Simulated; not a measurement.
# Infrared spectrum of AgCl from first principles

AgCl, cubic, space group Fm3̄m (No. 225), with a = 5.612 Å. The modes were computed with PBE by linear response (a plane-wave cutoff of 420 eV and 8 × 8 × 8 k-points), at the computed lattice constants. Each line is drawn with a width of 4 cm⁻¹, chosen for the plot; the lines are those of transverse modes, and the longitudinal ones of polar modes lie higher.

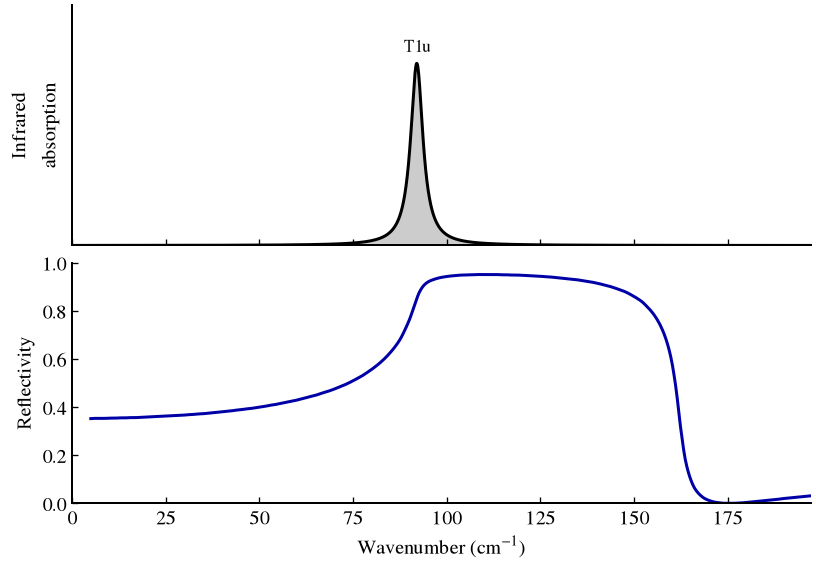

With two atoms in the primitive cell there are 3 optical modes. The two transverse ones lie at 92.0 cm⁻¹; the longitudinal one is lifted by its electric field. The vibrations raise the dielectric constant from 4.98 (electrons alone) to 15.44. By the Lyddane–Sachs–Teller relation the longitudinal partner of the single infrared mode then lies at 162 cm⁻¹. More than 80 % of the light is reflected from about 90 to 155 cm⁻¹: the reststrahlen band. The reflectivity treats each mode as an oscillator whose damping is assumed to be 2 % of its frequency.

Run time: 16 s on 4 threads of Arm Neoverse V1, shared host (DFPT phonons, PBE, AgCl, 2 atoms, k-mesh 8×8×8, cutoff 420 eV).
